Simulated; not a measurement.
# BGeC (quartet): correlated methods under varied settings

Aim: run BGeC (quartet) at one geometry under a spread of methods and options, and see what each costs and gives.

Program: an electronic-structure code, Gaussian basis. Level of theory: the settings change from run to run. These are calculated values, not measurements.

29 further runs of the same task are left out: 14 that didn't finish, 15 set aside as unsound or not needed. Runs told in other sessions of the task aren't counted.

## 1. What is computed

The geometry is a PBE0/def2-TZVP stationary point (not a proven minimum). No spin-orbit coupling is included. The filled d shell of Ge may be among the frozen orbitals whatever the setting's name suggests.

3 atoms, charge 0, spin multiplicity 4.

Atoms are counted from 1 here; the program's logs count them from 0.

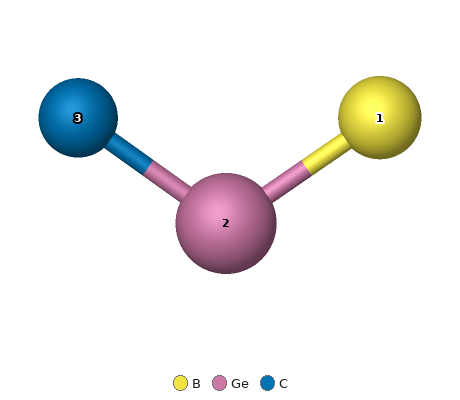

The structure; boron yellow, germanium pink, carbon blue; atoms are numbered from 1 in the order of the file.

## 2. HF (ROHF)/STO-3G

Contents of in.yaml:

```yaml
crystal:
  periodic: [false, false, false]
  atoms:
    - {symbol: B, position_ang: [0.000000, -0.942503, 1.578277]}
    - {symbol: Ge, position_ang: [0.000000, 0.265030, 0.028430]}
    - {symbol: C, position_ang: [0.000000, -0.754527, -1.592575]}
basis:
  gaussian: {orbitals: STO-3G}
magnetization: {spin_polarized: false, initial_magnetization: 3}
hamiltonian: {xc: hf}
output: {forces: true, orbitals: {seedname: orbitals}}
```

Launch:

```
$ dft run in.yaml --threads 1 --pin off --events-out ev --progress --plain --max-ram 2393MiB
```

Log:

```text
Functional definition: HF
  name "HF"
  cite "Fock, Z. Phys. 61, 126 (1930) doi:10.1007/BF01340294"
  parent pbe
  exchange = exact_x
  correlation = 0
305 factors; integrals over basis functions are off by at most 4.8e-5 eV
mean field evaluation 1: about -57498.5917 eV, gradient 1.3e1 eV
mean field evaluation 2: about -57498.6117 eV, gradient 1.3e1 eV
mean field evaluation 4: about -57499.9403 eV, gradient 7.1e0 eV
mean field evaluation 8: about -57500.7446 eV, gradient 6.7e-1 eV
mean field evaluation 16: about -57500.7792 eV, gradient 1.3e-1 eV
mean field evaluation 32: about -57498.5917 eV, gradient 1.3e1 eV
mean field evaluation 64: about -57499.9160 eV, gradient 5.5e0 eV
mean field evaluation 96: about -57500.0694 eV, gradient 1.3e0 eV
mean field evaluation 128: about -57500.3231 eV, gradient 2.6e-1 eV
mean field evaluation 160: about -57500.0956 eV, gradient 9.7e-1 eV
mean field evaluation 192: about -57500.3000 eV, gradient 7.1e-1 eV
mean field evaluation 224: about -57500.0447 eV, gradient 1.7e0 eV
mean field evaluation 256: about -57495.3215 eV, gradient 1.1e1 eV
mean field evaluation 288: about -57500.3214 eV, gradient 3.2e-1 eV
mean field -57501.61169752 eV, -2113.1452538914 hartree, gradient 1.1e-5 eV, S^2 3.750000; 7 other end points of the search recorded, 0 dependent functions left out
the calculation of the forces begins
reference -57501.61169752 eV, -2113.1452538914 hartree; 23, 20 occupied and 5, 8 virtual orbitals, 305 factors
Total energy: -57501.61169752 eV, -2113.1452538914 hartree
Atom 0 at     0.000000    -0.942503     1.578277 Å, force     0.000000     1.111435    -1.934853 eV/Å
Atom 1 at     0.000000     0.265030     0.028430 Å, force    -0.000000    -1.020766     1.476947 eV/Å
Atom 2 at     0.000000    -0.754527    -1.592575 Å, force     0.000000    -0.090669     0.457906 eV/Å
Dipole moment:    -0.000000    -0.127514     0.337427 e Å
```

It took 1.7 s on 1 thread of Arm Neoverse V1, shared host.

## 3. HF (UHF)/STO-3G

Contents of in.yaml:

```yaml
crystal:
  periodic: [false, false, false]
  atoms:
    - {symbol: B, position_ang: [0.000000, -0.942503, 1.578277]}
    - {symbol: Ge, position_ang: [0.000000, 0.265030, 0.028430]}
    - {symbol: C, position_ang: [0.000000, -0.754527, -1.592575]}
basis:
  gaussian: {orbitals: STO-3G, point_charges: [{charge: 0.50, position_ang: [3.753, -0.101, -0.022]}]}
magnetization: {spin_polarized: true, initial_magnetization: 3}
hamiltonian: {xc: hf}
scf: {lower_state_search: off}
output: {orbitals: {seedname: orbitals}}
```

The command is unchanged.

Log:

```text
Functional definition: HF
  name "HF"
  cite "Fock, Z. Phys. 61, 126 (1930) doi:10.1007/BF01340294"
  parent pbe
  exchange = exact_x
  correlation = 0
these checks for a lower state are left out or cut short: stability, starts, cluster_reference, orbital_swaps, neighbouring_geometries, increment
305 factors; integrals over basis functions are off by at most 4.8e-5 eV
mean field evaluation 1: about -57497.9309 eV, gradient 1.3e1 eV
mean field evaluation 2: about -57497.9509 eV, gradient 1.3e1 eV
mean field evaluation 4: about -57500.1956 eV, gradient 2.9e0 eV
mean field evaluation 8: about -57500.8274 eV, gradient 8.8e-1 eV
mean field evaluation 16: about -57501.3975 eV, gradient 5.1e-2 eV
mean field -57501.39728703 eV, -2113.1373744514 hartree, gradient 2.1e-6 eV, S^2 4.632079; 0 other end points of the search recorded, 0 dependent functions left out
reference -57501.39728703 eV, -2113.1373744514 hartree; 23, 20 occupied and 5, 8 virtual orbitals, 305 factors
Total energy: -57501.39728703 eV, -2113.1373744514 hartree
Checks for a lower state left out: stability, starts, cluster_reference, orbital_swaps, neighbouring_geometries, increment
```

Wall time 0.45 s (1 thread of Arm Neoverse V1, shared host).

From the report: ⟨S²⟩ of the determinant 4.632 (pure quartet: 3.75). The determinant of HF (⟨S²⟩ 4.63) is far from a pure spin state, so its energy mixes those of several spin states; that is harmless only where they are near-degenerate.

## 4. CASSCF(3,7)/STO-3G

Contents of in.yaml:

```yaml
crystal:
  periodic: [false, false, false]
  atoms:
    - {symbol: B, position_ang: [0.000000, -0.942503, 1.578277]}
    - {symbol: Ge, position_ang: [0.000000, 0.265030, 0.028430]}
    - {symbol: C, position_ang: [0.000000, -0.754527, -1.592575]}
basis:
  gaussian: {orbitals: STO-3G}
magnetization: {spin_polarized: false, initial_magnetization: 3}
correlation: {active_space: {window: {electrons: 3, orbitals: 7}}}
```

Same command.

Log:

```text
Functional definition: HF
  name "HF"
  cite "Fock, Z. Phys. 61, 126 (1930) doi:10.1007/BF01340294"
  parent pbe
  exchange = exact_x
  correlation = 0
305 factors; integrals over basis functions are off by at most 4.8e-5 eV
mean field evaluation 1: about -57498.5917 eV, gradient 1.3e1 eV
mean field evaluation 2: about -57498.6117 eV, gradient 1.3e1 eV
mean field evaluation 4: about -57499.9403 eV, gradient 7.1e0 eV
mean field evaluation 8: about -57500.7446 eV, gradient 6.7e-1 eV
mean field evaluation 16: about -57500.7792 eV, gradient 1.3e-1 eV
mean field evaluation 32: about -57500.5503 eV, gradient 3.5e0 eV
mean field evaluation 64: about -57500.3215 eV, gradient 3.8e-2 eV
mean field evaluation 96: about -57501.3201 eV, gradient 3.2e0 eV
mean field evaluation 128: about -57496.5085 eV, gradient 7.2e0 eV
mean field evaluation 160: about -57500.3378 eV, gradient 1.8e0 eV
mean field evaluation 192: about -57500.7632 eV, gradient 1.3e-1 eV
mean field -57501.61169752 eV, -2113.1452538914 hartree, gradient 2.6e-6 eV, S^2 3.750000; 18 other end points of the search recorded, 0 dependent functions left out
reference -57501.61169752 eV, -2113.1452538914 hartree; 23, 20 occupied and 5, 8 virtual orbitals, 305 factors
state -57501.67187473 eV, -2113.1474653633 hartree
Total energy: -57501.67187473 eV, -2113.1474653633 hartree
```

Wall time 4.8 s (1 thread of Arm Neoverse V1, shared host).

From the report: 35 determinants; active occupations 1.00, 1.00, 1.00, 0.00, 0.00, 0.00, 0.00.

## 5. CCSD on ROHF/STO-3G

Changes to in.yaml since step 4:

```diff
@@ -7,4 +7,4 @@
 basis:
-  gaussian: {orbitals: STO-3G}
+  gaussian: {orbitals: STO-3G, fitting: {mean_field: def2-universal-jkfit}}
 magnetization: {spin_polarized: false, initial_magnetization: 3}
-correlation: {active_space: {window: {electrons: 3, orbitals: 7}}}
+correlation: {method: ccsd, electrons: valence}
```

The command is unchanged.

Log:

```text
Functional definition: HF
  name "HF"
  cite "Fock, Z. Phys. 61, 126 (1930) doi:10.1007/BF01340294"
  parent pbe
  exchange = exact_x
  correlation = 0
416 factors; integrals over basis functions are off by at most 1.6e-2 eV
mean field evaluation 1: about -57498.6306 eV, gradient 1.3e1 eV
mean field evaluation 2: about -57487.7303 eV, gradient 3.6e1 eV
mean field evaluation 4: about -57500.5179 eV, gradient 3.0e0 eV
mean field evaluation 8: about -57500.7813 eV, gradient 3.8e-1 eV
mean field evaluation 16: about -57500.7988 eV, gradient 1.3e-1 eV
mean field evaluation 32: about -57500.3921 eV, gradient 3.2e0 eV
mean field evaluation 64: about -57500.0079 eV, gradient 2.2e0 eV
mean field evaluation 96: about -57500.4191 eV, gradient 1.2e-1 eV
mean field evaluation 128: about -57500.5910 eV, gradient 1.4e0 eV
mean field evaluation 160: about -57488.1806 eV, gradient 3.6e1 eV
mean field evaluation 192: about -57500.3419 eV, gradient 3.2e-4 eV
mean field evaluation 224: about -57498.8953 eV, gradient 3.2e0 eV
mean field evaluation 256: about -57499.9197 eV, gradient 4.6e-1 eV
mean field evaluation 288: about -57494.5489 eV, gradient 1.8e0 eV
mean field evaluation 320: about -57499.6692 eV, gradient 3.4e-1 eV
mean field evaluation 352: about -57500.6263 eV, gradient 1.9e-2 eV
mean field evaluation 384: about -57495.7785 eV, gradient 1.3e1 eV
mean field evaluation 416: about -57500.3360 eV, gradient 2.6e-1 eV
mean field evaluation 448: about -57499.8381 eV, gradient 8.9e-1 eV
mean field evaluation 480: about -57499.7344 eV, gradient 8.6e-1 eV
mean field evaluation 512: about -57499.7166 eV, gradient 3.9e-1 eV
mean field evaluation 544: about -57498.1081 eV, gradient 7.1e-4 eV
mean field evaluation 576: about -57497.1004 eV, gradient 1.7e-3 eV
mean field evaluation 608: about -57496.8807 eV, gradient 9.5e0 eV
mean field evaluation 640: about -57499.4804 eV, gradient 2.4e0 eV
mean field evaluation 672: about -57499.7415 eV, gradient 2.2e-1 eV
mean field evaluation 704: about -57500.2785 eV, gradient 1.4e0 eV
mean field evaluation 736: about -57500.3419 eV, gradient 2.8e-6 eV
mean field -57501.63231559 eV, -2113.1460115917 hartree, gradient 2.6e-6 eV, S^2 3.750000; 25 other end points of the search recorded, 0 dependent functions left out
mean field evaluation 768: about -57501.4845 eV, gradient 5.9e-2 eV
mean field evaluation 800: about -57501.6644 eV, gradient 3.0e-1 eV
mean field evaluation 832: about -57502.9068 eV, gradient 7.0e-3 eV
mean field evaluation 864: about -57501.3744 eV, gradient 5.5e-1 eV
mean field evaluation 896: about -57500.8335 eV, gradient 8.6e-2 eV
mean field evaluation 928: about -57502.0064 eV, gradient 2.6e-6 eV
mean field evaluation 960: about -57502.0050 eV, gradient 2.4e-1 eV
mean field evaluation 992: about -57502.9068 eV, gradient 3.0e-6 eV
mean field evaluation 1024: about -57501.8762 eV, gradient 1.8e-6 eV
mean field evaluation 1056: about -57502.5139 eV, gradient 8.7e-1 eV
mean field evaluation 1088: about -57499.9193 eV, gradient 3.6e-6 eV
determinant -57501.63231559 eV, -2113.1460115917 hartree, with singles and doubles -57504.92116675 eV, -2113.2668746424 hartree
determinant -57501.10559922 eV, -2113.1266551223 hartree, with singles and doubles -57504.14731723 eV, -2113.2384361972 hartree
determinant -57500.81248441 eV, -2113.1158833514 hartree, with singles and doubles -57504.40069460 eV, -2113.2477476437 hartree
determinant -57500.62634000 eV, -2113.1090426708 hartree, with singles and doubles -57503.96058088 eV, -2113.2315737628 hartree
determinant -57500.48867680 eV, -2113.1039836413 hartree, with singles and doubles -57504.20968857 eV, -2113.2407283017 hartree
determinant -57500.42054531 eV, -2113.1014798554 hartree, with singles and doubles -57505.19590674 eV, -2113.2769711510 hartree
determinant -57500.34190663 eV, -2113.0985899370 hartree, with singles and doubles -57505.16584657 eV, -2113.2758664603 hartree
determinant -57500.26814676 eV, -2113.0958793119 hartree, with singles and doubles -57504.99396545 eV, -2113.2695499455 hartree
determinant -57500.12279095 eV, -2113.0905375842 hartree, with singles and doubles -57504.11964806 eV, -2113.2374193739 hartree
determinant -57499.91928294 eV, -2113.0830588030 hartree, with singles and doubles -57505.27785541 eV, -2113.2799827090 hartree
determinant -57499.88452424 eV, -2113.0817814441 hartree, with singles and doubles -57504.44465485 eV, -2113.2493631531 hartree
determinant -57499.69078732 eV, -2113.0746617438 hartree, with singles and doubles -57504.34645328 eV, -2113.2457543121 hartree
determinant -57499.33457168 eV, -2113.0615710605 hartree, with singles and doubles -57501.72645944 eV, -2113.1494713143 hartree
determinant -57501.63231559 eV, -2113.1460115917 hartree, with singles and doubles -57505.04377697 eV, -2113.2713804850 hartree
determinant -57500.42054531 eV, -2113.1014798554 hartree, with singles and doubles -57505.36620974 eV, -2113.2832296709 hartree
determinant -57500.34190663 eV, -2113.0985899370 hartree, with singles and doubles -57505.30253013 eV, -2113.2808894883 hartree
determinant -57500.26814676 eV, -2113.0958793119 hartree, with singles and doubles -57505.18213787 eV, -2113.2764651544 hartree
determinant -57499.91928294 eV, -2113.0830588030 hartree, with singles and doubles -57505.38320913 eV, -2113.2838543869 hartree
mean field evaluation 1120: about -57499.9193 eV, gradient 3.7e-6 eV
unrestricted determinant -57502.90675710 eV, -2113.1928464534 hartree, S^2 5.1252
11 core orbitals not correlated: weight in the atoms' cores, before any rotation towards them, 1.000 or more for the frozen orbitals, at most 0.000 for the correlated occupied ones
reference -57499.91928295 eV, -2113.0830588034 hartree; 12, 9 occupied and 5, 8 virtual orbitals, 416 factors
second order -3.38575180 eV of doubles, -0.15603433 eV of singles
cycle   1  -5.46393189 eV  change   -5.7e-6 eV  update   3.1e-5
cycle   2  -5.46390899 eV  change    2.3e-5 eV  update   1.4e-5
cycle   3  -5.46390596 eV  change    3.0e-6 eV  update   1.0e-5
WARN: the results are in doubt because among natural orbitals full CI differs from the method by -0.156 eV
Total energy: -57505.38318891 eV, -2113.2838536438 hartree
In doubt: among natural orbitals full CI differs from the method by -0.156 eV
```

Run time: 19 s. Hardware: 1 thread of Arm Neoverse V1, shared host.

From the report: correlation -5.4639 eV; T1 0.096; largest double amplitude 0.22. The program marks this result as in doubt; its last lines say why.

(Continued in part 2 of 2.)
